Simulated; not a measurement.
# PdPt2Se3: one candidate of a structure search, part 2 of 3

Where does this trial cell of PdPt2Se3 go when cell and atoms are let free?

DFT PBE, scalar-relativistic, plane waves, PAW.

**5. Spin check on a coarse mesh**

input.yaml

```yaml
crystal:
  lattice:
    - [3.7071224426, 2.1403081402, 2.7382855612]
    - [-3.7071224426, 2.1403081402, 2.7382855612]
    - [0.0, -4.2806162804, 2.7382855612]
  atoms:
    - { symbol: Pd, position: [0.5, 0.5, 0.5], spin: 1.0 }
    - { symbol: Pt, position: [0.1597283359, 0.1597283359, 0.1597283359], spin: 1.0 }
    - { symbol: Pt, position: [0.8402716641, 0.8402716641, 0.8402716641], spin: 1.0 }
    - { symbol: Se, position: [0.0, 0.5, 0.5] }
    - { symbol: Se, position: [0.5, 0.0, 0.5] }
    - { symbol: Se, position: [0.5, 0.5, 0.0] }
basis:
  ecutwfc: 420
kpoints:
  mp_grid: { grid: [3, 3, 3] }
hamiltonian:
  xc: pbe
scf:
  occupations: { method: gaussian, width: 0.1 }
  lower_state_search: "off"
output:
  forces: true
  stress: true
  eigenvalues: true
  populations: true
magnetization:
  spin_polarized: true
```

Started as:

```sh
$ dft run input.yaml --threads 1 --pin off --max-ram 2560MiB --backend cpu --events-out ev --progress --plain --runs-dir out
```

The program printed, cut to the lines that bear on the results:

```text
[...]
SCF converged after 21 iterations
Magnetization: -0.0007 μB (50.9996 up, 51.0004 down)
Absolute magnetization: 0.0008 μB (∫|ρ↑−ρ↓|, with the PAW one-centre terms)
Spin contamination: 0.0000 ħ² per cell (⟨S²⟩ above its minimum at these occupations)
[...]
        0.000000      -0.000000      -0.410168
  P = ⅓ Tr σ = -0.0811 GPa (-0.811 kbar)
--- Band table (eV; the first three rows and the last of 12) ---
[...]
--- Löwdin populations: 6 sites ---
  site symbol       q [e]    m [muB]
     0     Pd     17.0969    -0.0000
     1     Pt     17.7785    -0.0001
     2     Pt     17.7785    -0.0001
     3     Se     16.2773    -0.0002
     4     Se     16.2773    -0.0002
     5     Se     16.2773    -0.0002
  spilling = 0.005040 (of n_electrons = 102.000000)
```

It took 15 s on 1 thread of Intel Xeon at 2.70GHz, shared host; peak memory 0.47 GiB.

Site by site:

| atom | Löwdin electrons |
| --- | --- |
| Pd1 | 17.10 |
| Pt2 | 17.78 |
| Pt3 | 17.78 |
| Se4 | 16.28 |
| Se5 | 16.28 |
| Se6 | 16.28 |

The Löwdin counts miss 0.51 of the 102 electrons, which the atomic orbitals do not span, so they are no charges.

The same cell is solved with trial moments on Pd and Pt. The largest site moment that stays is 0.00 μB and the cell's total 0.00 μB. The workflow keeps spin only above 0.25 μB on a site, so the next run goes without spin.

**6. Final relaxation**

The end of the coarse run is made exact in the group found at a tolerance of 0.06 Å and reduced to its primitive cell.

input.yaml

```yaml
crystal:
  lattice:
    - [3.7071224426, 2.1403081402, 2.7382855612]
    - [-3.7071224426, 2.1403081402, 2.7382855612]
    - [0.0, -4.2806162804, 2.7382855612]
  atoms:
    - { symbol: Pd, position: [0.5, 0.5, 0.5] }
    - { symbol: Pt, position: [0.1597283359, 0.1597283359, 0.1597283359] }
    - { symbol: Pt, position: [0.8402716641, 0.8402716641, 0.8402716641] }
    - { symbol: Se, position: [0.0, 0.5, 0.5] }
    - { symbol: Se, position: [0.5, 0.0, 0.5] }
    - { symbol: Se, position: [0.5, 0.5, 0.0] }
basis:
  ecutwfc: 420
kpoints:
  mp_grid: { grid: [6, 6, 6] }
hamiltonian:
  xc: pbe
scf:
  occupations: { method: gaussian, width: 0.1 }
output:
  forces: true
  stress: true
  eigenvalues: true
  write_density: true
  write_potential: true
  elf: true
  volumetric_format: npy
relax:
  adjacent_minimum: "off"
  f_tol: 0.01
  max_steps: 80
  cell: { stress_tol: 0.05 }
```

Started as:

```sh
$ dft run input.yaml --threads 1 --pin off --max-ram 2560MiB --backend cpu --events-out ev --progress --plain --runs-dir out
```

The program printed:

```text
Warning: RAYON_NUM_THREADS=1 ignored (pool sized by the plan → 1); use --threads N
[... 10 set-up lines as earlier in the session ...]
Crystal: 6 atoms, lattice volume = 130.360 Å³
Basis set: ecut = 420 eV, 2595 PW (Γ), exchange–correlation on 72×72×72 points (8 copies of the dense FFT grid, shifted against one another)
Bands: 62, of which v1, the nominal top of the filled ones, is band 51 counted from 1 (50 counted from 0)
[... 2 set-up lines as earlier in the session ...]
k-points: 32 of 216
[... 10 set-up lines as earlier in the session ...]
SCF iter   1: F=—  HF=-48424.196497 eV  |F-HF|=—  |Δ(HF+E_count)|=         —  Δρ=9.08e-3  dr2=1.14e-1  ethr=1.77e-3  ⟨swp⟩=5.1  Hψ=6999  notcnv=0  defer=21
preconditioner: auto → LDOS  [metal: Δε(μ)=0.046 eV  Ē_g=8.979 eV  σ=0.100 eV  W_gap=0.25  n_scr=32 (ndim 8)  ℏωp=22.5 eV  f_vac=0.028  D(μ)=5.29/eV (n_scr^D=44)  β→1.0]
SCF iter   2: F=—  HF=-48424.182110 eV  |F-HF|=—  |Δ(HF+E_count)|=   1.44e-2  Δρ=2.75e-3  dr2=1.90e-2  ethr=1.12e-4  ⟨swp⟩=2.0  Hψ=2837  notcnv=0  defer=61
SCF iter   3: F=—  HF=-48424.180997 eV  |F-HF|=—  |Δ(HF+E_count)|=   1.11e-3  Δρ=2.23e-3  dr2=1.25e-2  ethr=1.87e-5  ⟨swp⟩=2.1  Hψ=3376  notcnv=0  defer=61
SCF iter   4: F=—  HF=-48424.177553 eV  |F-HF|=—  |Δ(HF+E_count)|=   3.44e-3  Δρ=5.14e-4  dr2=3.78e-4  ethr=1.23e-5  ⟨swp⟩=2.0  Hψ=3332  notcnv=0  defer=61
SCF iter   5: F=—  HF=-48424.177493 eV  |F-HF|=—  |Δ(HF+E_count)|=   6.02e-5  Δρ=9.24e-5  dr2=1.02e-5  ethr=3.71e-7  ⟨swp⟩=2.0  Hψ=2452  notcnv=0  defer=61
SCF iter   6: F=—  HF=-48424.177486 eV  |F-HF|=—  |Δ(HF+E_count)|=   6.72e-6  Δρ=1.93e-5  dr2=4.29e-7  ethr=9.98e-9  ⟨swp⟩=2.0  Hψ=3078  notcnv=0  defer=61
SCF iter   7: F=-48424.177486 eV  HF=-48424.177486 eV  |F-HF|=6.69e-9  |Δ(HF+E_count)|=   1.36e-7  Δρ=6.72e-6  dr2=5.40e-8  ethr=9.80e-11  ⟨swp⟩=12.8  Hψ=13992  notcnv=0
SCF 1 converged in 7 iterations: F = -48424.177486 eV  dr2 = 5.40e-8
relax step   1: F+E_penalty+E_count = -48424.17748593 eV  Δ(F+E_penalty+E_count) = +0.000e0 eV  max|allowed force component| = 1.482e-2 eV/Å  Δτ_max = 0.0000 Å  P = +0.129 GPa  Ω = 130.360 Å³  (7 SCF iters, dr2 threshold 1.00e-7 eV, accepted)
Crystal: 6 atoms, lattice volume = 130.629 Å³
Basis set: ecut = 420 eV, 2601 PW (Γ), exchange–correlation on 72×72×72 points (8 copies of the dense FFT grid, shifted against one another)
Initial density: handed on by an earlier stage of this run
Initial wavefunctions: those handed on with the density
iter 1 solved again at ethr=1.23e-7 eV; its pass at ethr=3.10e-3 eV (dr2=1.26e-4 eV) is discarded
SCF iter   1: F=—  HF=-48424.177580 eV  |F-HF|=—  |Δ(HF+E_count)|=         —  Δρ=2.51e-4  dr2=1.56e-4  ethr=1.23e-7  ⟨swp⟩=2.1  Hψ=7678  notcnv=0
preconditioner: auto → LDOS  [metal: Δε(μ)=0.004 eV  Ē_g=9.005 eV  σ=0.100 eV  W_gap=0.02  n_scr=32 (ndim 8)  ℏωp=22.5 eV  f_vac=0.027  D(μ)=5.87/eV (n_scr^D=44)  β→1.0]
SCF iter   2: F=—  HF=-48424.177571 eV  |F-HF|=—  |Δ(HF+E_count)|=   9.75e-6  Δρ=7.16e-5  dr2=1.02e-5  ethr=1.23e-7  ⟨swp⟩=1.3  Hψ=2018  notcnv=0
SCF iter   3: F=—  HF=-48424.177543 eV  |F-HF|=—  |Δ(HF+E_count)|=   2.74e-5  Δρ=5.16e-5  dr2=4.10e-6  ethr=1.00e-8  ⟨swp⟩=2.0  Hψ=3517  notcnv=0
SCF iter   4: F=—  HF=-48424.177543 eV  |F-HF|=—  |Δ(HF+E_count)|=   8.09e-7  Δρ=7.16e-6  dr2=1.08e-7  ethr=4.02e-9  ⟨swp⟩=2.0  Hψ=2534  notcnv=0
SCF iter   5: F=-48424.177542 eV  HF=-48424.177543 eV  |F-HF|=2.30e-8  |Δ(HF+E_count)|=   9.92e-9  Δρ=3.77e-6  dr2=2.89e-8  ethr=5.79e-11  ⟨swp⟩=7.6  Hψ=11209  notcnv=0
SCF 2 converged in 5 iterations: F = -48424.177542 eV  dr2 = 2.89e-8
relax step   2: F+E_penalty+E_count = -48424.17754248 eV  Δ(F+E_penalty+E_count) = -5.655e-5 eV  max|allowed force component| = 1.477e-3 eV/Å  Δτ_max = 0.0002 Å  P = -0.043 GPa  Ω = 130.629 Å³  energy of the carried Pulay correction = -5.348e-5 eV  (5 SCF iters, dr2 threshold 5.90e-8 eV, accepted)
Crystal: 6 atoms, lattice volume = 130.574 Å³
iter 1 solved again at ethr=3.05e-9 eV; its pass at ethr=3.10e-3 eV (dr2=3.11e-6 eV) is discarded
SCF iter   1: F=—  HF=-48424.177581 eV  |F-HF|=—  |Δ(HF+E_count)|=         —  Δρ=4.46e-5  dr2=2.65e-6  ethr=3.05e-9  ⟨swp⟩=3.0  Hψ=8141  notcnv=0
preconditioner: auto → LDOS  [metal: Δε(μ)=0.008 eV  Ē_g=9.007 eV  σ=0.100 eV  W_gap=0.04  n_scr=32 (ndim 8)  ℏωp=22.5 eV  f_vac=0.027  D(μ)=5.84/eV (n_scr^D=44)  β→1.0]
SCF iter   2: F=—  HF=-48424.177563 eV  |F-HF|=—  |Δ(HF+E_count)|=   1.81e-5  Δρ=1.67e-5  dr2=4.10e-7  ethr=2.60e-9  ⟨swp⟩=2.0  Hψ=2630  notcnv=0
SCF iter   3: F=—  HF=-48424.177562 eV  |F-HF|=—  |Δ(HF+E_count)|=   5.94e-8  Δρ=8.42e-6  dr2=1.63e-7  ethr=4.02e-10  ⟨swp⟩=2.0  Hψ=3525  notcnv=0
SCF iter   4: F=—  HF=-48424.177562 eV  |F-HF|=—  |Δ(HF+E_count)|=   3.51e-8  Δρ=3.88e-6  dr2=2.28e-8  ethr=1.60e-10  ⟨swp⟩=2.0  Hψ=2583  notcnv=0
SCF iter   5: F=-48424.177562 eV  HF=-48424.177562 eV  |F-HF|=1.70e-9  |Δ(HF+E_count)|=   4.35e-9  Δρ=9.17e-7  dr2=1.94e-9  ethr=1.14e-11  ⟨swp⟩=6.8  Hψ=9803  notcnv=0
SCF 3 converged in 5 iterations: F = -48424.177562 eV  dr2 = 1.94e-9
relax step   3: F+E_penalty+E_count = -48424.17756244 eV  Δ(F+E_penalty+E_count) = -1.996e-5 eV  max|allowed force component| = 1.462e-3 eV/Å  Δτ_max = 0.0001 Å  P = +0.005 GPa  Ω = 130.574 Å³  energy of the carried Pulay correction = -4.258e-5 eV  (5 SCF iters, dr2 threshold 1.17e-8 eV, accepted)
Initial wavefunctions: pseudopotential atomic-orbital guess (no wavefunctions were taken with the density)
iter 1 solved again at ethr=1.71e-7 eV; its pass at ethr=3.10e-3 eV (dr2=1.74e-4 eV) is discarded
SCF iter   1: F=—  HF=-48424.177430 eV  |F-HF|=—  |Δ(HF+E_count)|=         —  Δρ=1.04e-4  dr2=2.93e-7  ethr=1.71e-7  ⟨swp⟩=3.0  Hψ=11398  notcnv=0
preconditioner: auto → LDOS  [metal: Δε(μ)=0.007 eV  Ē_g=9.008 eV  σ=0.100 eV  W_gap=0.04  n_scr=32 (ndim 8)  ℏωp=22.5 eV  f_vac=0.027  D(μ)=5.85/eV (n_scr^D=44)  β→1.0]
SCF iter   2: F=—  HF=-48424.177595 eV  |F-HF|=—  |Δ(HF+E_count)|=   1.65e-4  Δρ=1.39e-6  dr2=1.95e-9  ethr=2.87e-10  ⟨swp⟩=2.0  Hψ=3516  notcnv=0
SCF iter   3: F=—  HF=-48424.177595 eV  |F-HF|=—  |Δ(HF+E_count)|=   1.05e-9  Δρ=9.69e-7  dr2=2.23e-9  ethr=1.00e-12  ⟨swp⟩=9.1  Hψ=11663  notcnv=0
SCF iter   4: F=—  HF=-48424.177595 eV  |F-HF|=—  |Δ(HF+E_count)|=  8.95e-10  Δρ=1.84e-7  dr2=8.67e-11  ethr=1.91e-12  ⟨swp⟩=2.0  Hψ=3524  notcnv=0
SCF iter   5: F=-48424.177595 eV  HF=-48424.177595 eV  |F-HF|=1.46e-11  |Δ(HF+E_count)|=  3.64e-11  Δρ=7.20e-8  dr2=9.02e-12  ethr=1.00e-12  ⟨swp⟩=5.5  Hψ=8145  notcnv=0
SCF 4 converged in 5 iterations: F = -48424.177595 eV  dr2 = 9.02e-12
relax step   4: F+E_penalty+E_count = -48424.17759548 eV  Δ(F+E_penalty+E_count) = -3.304e-5 eV  max|allowed force component| = 1.481e-3 eV/Å  Δτ_max = 0.0000 Å  P = +0.005 GPa  Ω = 130.574 Å³  stress off target by 1.77e-2 GPa  SCF on the basis re-selected at this cell (its energy is not comparable with the rows above)  (5 SCF iters)
basis re-selected at this cell: Δ(F+E_penalty+E_count) = -3.304e-5 eV, ΔP = -0.000 GPa vs the last step (what re-selecting the basis moved, of the pressure what is left beyond the Pulay correction that the steps carried, after the strain that the cell walked since its last selection, with what the two solves' SCF thresholds leave and, on support functions, any second-order correction that the steps lacked; it is no measure of the basis error at this ecutwfc). This SCF's stress stands 1.77e-2 GPa from its target on what of the cell is left free (relax.cell.stress_tol is 5.00e-2 GPa) and its largest allowed force component is 1.48e-3 eV/Å (relax.f_tol is 1.00e-2 eV/Å): within both
SCF converged after 5 iterations
Free energy (F): -48424.177595 eV
Harris-Foulkes:  -48424.177595 eV  (|F-HF|=1.46e-11)
Internal energy: -48424.148367 eV  (E = F + TS)
E sigma→0 (E₀):  -48424.162981 eV
Entropy (-TS):   -0.029229 eV (-4.871 meV/atom)
Fermi energy:    11.684405 eV
--- Per-component energies (eV) ---
  E_band       = -1948.836768
  E_kinetic    = 2140.334057
  E_local      = -14263.128492  (includes V_loc(G=0)·N_el)
  E_nonlocal   = -1161.187452
  E_hartree    = 6350.331140
  E_xc         = -1000.177328
  E_vxc        = -1105.508527  (∫ρ·V_xc dr)
  E_paw        = -28397.906523  (= ΣΔE_a)
  E_vpaw       = -260.007310  (= ΣTr[D̂ρ^β])
  E_aug_tail   = -0.001279  (compensation charges beyond the density's cutoff)
  E_ewald      = -12092.412490
  E_smearing   = -0.029229  (= −TS)
  E_closure    = -0.000000  (closes the sum)
  Σ components = -48424.177595   (vs F -48424.177595, Δ=0.00e0)
--- Forces (eV/Å), atoms counted from 1 ---
  atom   1  Pd    -0.00000000     0.00000000     0.00000000
  atom   2  Pt    -0.00000000     0.00000000     0.00148118
  atom   3  Pt     0.00000000    -0.00000000    -0.00148118
  atom   4  Se     0.00000000     0.00000000     0.00000000
  atom   5  Se     0.00000000     0.00000000    -0.00000000
  atom   6  Se     0.00000000    -0.00000000    -0.00000000
  max |Σ_I F_I| component: 9.25e-18 eV/Å
--- Stress (GPa, compression-positive) ---
       -0.001384      -0.000000       0.000000
       -0.000000      -0.001384      -0.000000
       -0.000000      -0.000000       0.017652
  P = ⅓ Tr σ = 0.0050 GPa (0.050 kbar)
--- Band table (eV; the first three rows and the last of 32) ---
  k-point 0: bands = ["-86.2068", "-86.1945", "-73.2669", "-40.6871", "-40.4699", "-40.3874", "-40.3874", "-40.3678", "-40.3678", "-39.0904", "-38.9877", "-38.9877", "-36.5179", "-36.5165", "-36.5165", "-36.5156", "-36.5151", "-36.5151", "-36.3792", "-36.3792", "-36.3784", "-36.3473", "-36.3473", "-36.3455", "-36.3133", "-36.3133", "-36.3133", "-2.5559", "-1.1970", "-1.1970", "5.9608", "6.6091", "6.6196", "6.6196", "7.0873", "7.0873", "8.1987", "8.1987", "8.8900", "8.8900", "9.1036", "9.1289", "9.4141", "9.4141", "9.8046", "9.8046", "10.0888", "10.0903", "10.4718", "10.4718", "11.6587", "11.6587", "12.0293", "12.0293", "12.4273", "14.6912", "17.0921", "17.0921", "18.0205", "19.7021", "19.7021", "19.8010"]
  k-point 1: bands = ["-86.2068", "-86.1945", "-73.2669", "-40.6878", "-40.4691", "-40.3876", "-40.3876", "-40.3677", "-40.3676", "-39.0908", "-38.9883", "-38.9877", "-36.5177", "-36.5165", "-36.5163", "-36.5155", "-36.5151", "-36.5148", "-36.3792", "-36.3791", "-36.3785", "-36.3473", "-36.3472", "-36.3456", "-36.3133", "-36.3133", "-36.3130", "-2.4704", "-1.2434", "-1.1975", "5.8185", "6.2968", "6.7025", "6.7727", "7.1050", "7.1053", "8.0361", "8.2681", "8.4551", "8.8544", "8.8874", "9.3372", "9.3964", "9.4630", "9.6462", "10.0244", "10.3068", "10.3099", "10.4218", "10.5459", "11.6081", "11.6331", "11.9242", "12.2221", "12.5216", "15.2966", "16.9850", "17.4033", "18.0586", "19.5100", "19.6030", "19.9963"]
  k-point 2: bands = ["-86.2068", "-86.1945", "-73.2669", "-40.6892", "-40.4674", "-40.3881", "-40.3879", "-40.3673", "-40.3671", "-39.0917", "-38.9894", "-38.9877", "-36.5175", "-36.5165", "-36.5161", "-36.5154", "-36.5151", "-36.5137", "-36.3792", "-36.3790", "-36.3786", "-36.3473", "-36.3469", "-36.3458", "-36.3133", "-36.3133", "-36.3125", "-2.2594", "-1.3778", "-1.1986", "5.5391", "5.9494", "6.8091", "6.9329", "7.1435", "7.3082", "7.6814", "7.8853", "8.4349", "8.6802", "8.8965", "9.2824", "9.3525", "9.3711", "9.6804", "9.9519", "10.0669", "10.3274", "10.8764", "11.1209", "11.5235", "11.5810", "11.9636", "12.5888", "12.8718", "15.7352", "17.2723", "17.6763", "18.4661", "19.4864", "19.5543", "20.2937"]
  k-point 31: bands = ["-86.2068", "-86.1945", "-73.2669", "-40.6905", "-40.4659", "-40.3878", "-40.3878", "-40.3674", "-40.3674", "-39.0940", "-38.9913", "-38.9913", "-36.5162", "-36.5162", "-36.5161", "-36.5130", "-36.5129", "-36.5129", "-36.3790", "-36.3790", "-36.3785", "-36.3477", "-36.3461", "-36.3461", "-36.3126", "-36.3120", "-36.3120", "-1.4800", "-1.4800", "-1.2376", "4.5326", "5.7355", "5.7355", "5.8422", "6.5902", "6.5902", "7.5300", "8.1600", "8.1600", "8.4135", "9.3253", "9.3253", "9.5431", "9.5431", "9.9868", "9.9868", "10.2439", "10.2439", "10.4041", "11.8813", "12.2055", "13.0898", "13.0898", "14.5218", "14.5218", "15.9015", "17.5073", "17.5073", "19.5532", "20.3647", "20.3647", "20.4014"]
--- Relaxed structure (3 steps of the walk, 3 accepted, 1 SCFs on fresh bases) ---
  F+E_penalty+E_count = -48424.17759548 eV   max|allowed force component| = 1.481e-3 eV/Å   (the final SCF, on the basis selected at the relaxed cell)
  cell:  # Å, volume = 130.5743 Å³
    - [3.711060017936285, 2.1425815003343716, 2.736976782875075]
    - [-3.711060017936285, 2.1425815003343716, 2.736976782875075]
    - [1.184039868558602e-19, -4.285163000668743, 2.736976782875075]
  atoms:
    - { symbol: Pd, position: [0.5000000000000001, 0.5000000000000001, 0.5000000000000001] }
    - { symbol: Pt, position: [0.15969020013047294, 0.15969020013047294, 0.15969020013047294] }
    - { symbol: Pt, position: [0.8403097998695271, 0.8403097998695271, 0.8403097998695271] }
    - { symbol: Se, position: [5.551115123125783e-17, 0.49999999999999994, 0.5] }
    - { symbol: Se, position: [0.49999999999999994, 5.551115123125783e-17, 0.5] }
    - { symbol: Se, position: [0.5, 0.5, 0.0] }
```

Wall time 67 s (1 thread of Intel Xeon at 2.70GHz, shared host); peak memory 0.56 GiB.

Relaxation path:

```
step  E - E(step 1) (eV/cell)  largest force component (eV/Å)  pressure (GPa)  volume (Å³)
   1                   0.0000                          0.0148            0.13       130.36
   2                  -0.0001                          0.0015           -0.04       130.63
   3                  -0.0001                          0.0015            0.01       130.57
   4                  -0.0001                          0.0015            0.00       130.57
```

Step 1 is the start. Step 4 repeats the geometry before it on a plane-wave basis chosen anew for that cell, so its energy need not be comparable with the rows above.

Lengths and angles in the start's conventional setting:

|  | before | after | change |
| --- | --- | --- | --- |
| a (Å) | 7.414 | 7.422 | +0.1 % |
| b (Å) | 7.414 | 7.422 | +0.1 % |
| c (Å) | 8.215 | 8.211 | 0.0 % |
| volume (Å³/atom) | 21.73 | 21.76 | +0.2 % |
| shortest distance (Å) | 2.541 | 2.542 | +0.1 % |
| space group (0.01 Å) | R-3m | R-3m | same |

The run keeps the 12 symmetry operations of the start, so it could not have lowered the symmetry.

The maps below are laid out on this run's own conventional cell (a, b, c = 7.422, 7.422, 8.211 Å).

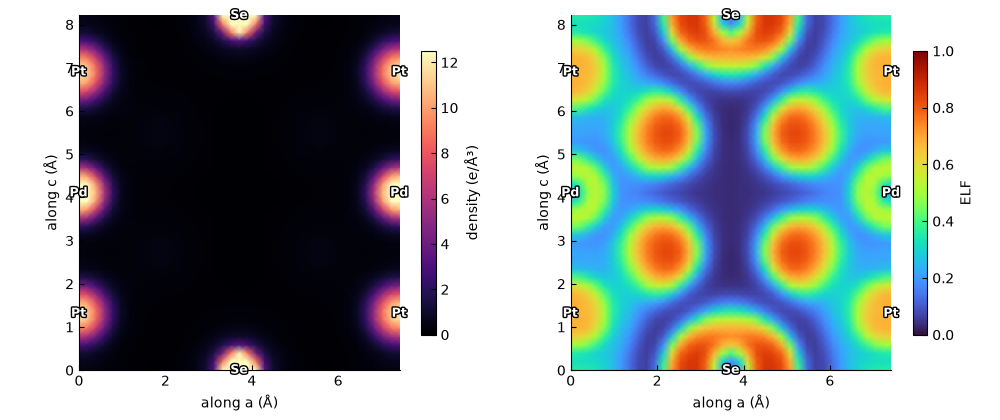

Density (left) and ELF (right) in a lattice plane of the grid's cell (edges 7.42 and 8.21 Å, at 0.000 of the third edge), which holds Pd and Pt and Se. Only atoms in the plane are labelled; the density scale stops at 12.50 e/Å³. Both are smooth fields of the valence electrons: close to the nuclei they are not physical.

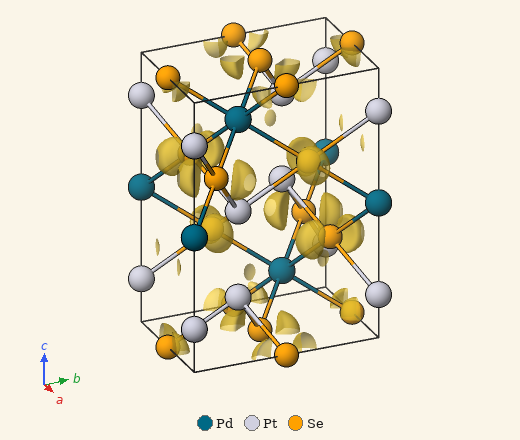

Surface of ELF = 0.81, drawn in one cell.

Maxima of ELF outside the ion cores: 0.87 beside Se, off the lines to its neighbours, 0.9 Å from Se.

[end of part 2 of 3]
